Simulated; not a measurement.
The calculation's input:

```
crystal:
  lattice:
    - [0.0, 2.3089148329, 6.74685179]
    - [1.6179675305, 0.0, 6.74685179]
    - [1.6179675305, 2.3089148329, 0.0]
  atoms:
    - { symbol: W, position: [0.33609378, 0.33609378, 0.66390622] }
    - { symbol: Ta, position: [0.66630794, 0.66630794, 0.33369206] }
    - { symbol: Mo, position: [0.99759927, 0.99759927, 0.00240073] }
hamiltonian:
  xc: pbesol
  pseudopotentials: { kind: paw }
kpoints:
  mp_grid: { grid: [9, 9, 9] }
  band_path:
    path:
      - [[0.0, 0.0, 0.0], [0.5, 0.0, 0.5], [1.0, 0.5, 0.5], [0.5, 0.5, 0.0], [0.0, 0.0, 0.0], [0.0, 0.3871392498, 0.3871392498], [0.5, 0.141615346, 0.641615346], [0.5, 0.0, 0.5]]
      - [[1.0, 0.5, 0.5], [1.0, 0.6128607502, 0.6128607502]]
      - [[0.0, 0.3871392498, 0.3871392498], [0.5, 0.858384654, 0.358384654], [0.5, 0.5, 0.0]]
      - [[0.5, 0.5, 0.5], [0.0, 0.0, 0.0]]
    npoints: 14
scf:
  occupations: { method: fermi_dirac, width: 0.05 }
  n_extra_bands: 7
output:
  forces: true
  stress: true
  eigenvalues: true
  fatbands: true
  write_density: true
  write_potential: true
  elf: true
  volumetric_format: npy
```

Command:

```sh
dft run input.yaml --threads 2 --pin off --max-ram 5632MiB --backend cpu --events-out ev --progress --plain --runs-dir out
```

Below, planes, directions and counts refer to the conventional cell (a = 3.24 Å, b = 4.62 Å, c = 13.49 Å, α = 90.00°, β = 90.00°, γ = 90.00°).

Space group Fmm2; a structure from a database of computed crystals, not necessarily the ambient phase; computed pressure about −10 GPa in this cell.

All numbers below come from Kohn-Sham DFT of a periodic cell, PBEsol, built-in PAW.

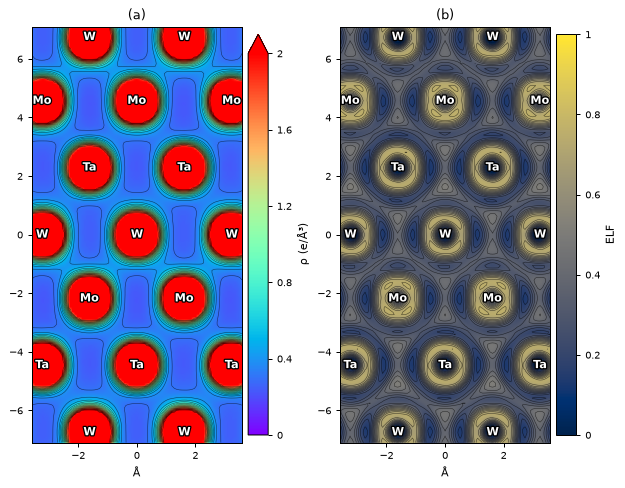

TaMoW. (a) valence pseudo-density; (b) electron localisation function on the (010) plane of the conventional cell.

Interpret the plot.

Atoms in the plane: W, Ta and Mo. Mo–W (2.71 Å): ρ is about 0.42 e/Å³ halfway; the ELF is about 0.35 at the midpoint. Ta–Mo (2.79 Å): ρ is about 0.34 e/Å³ halfway; the ELF is about 0.30 at the midpoint. Ta–W (2.80 Å): the density is about 0.36 e/Å³ at the midpoint; the ELF is about 0.35 at the midpoint. Between the atoms the lowest density in this plane is 0.23 e/Å³. The features right at W, Ta and Mo lie inside the PAW spheres, where the map follows smoothed inner orbitals and isn't to be read closely.

Cost: the PBEsol band structure behind this (3 atoms in its input) took 22 s of wall time on 2 threads of Arm Neoverse V1, with a peak memory of 0.49 GiB. The host was shared, and the program was a development build.
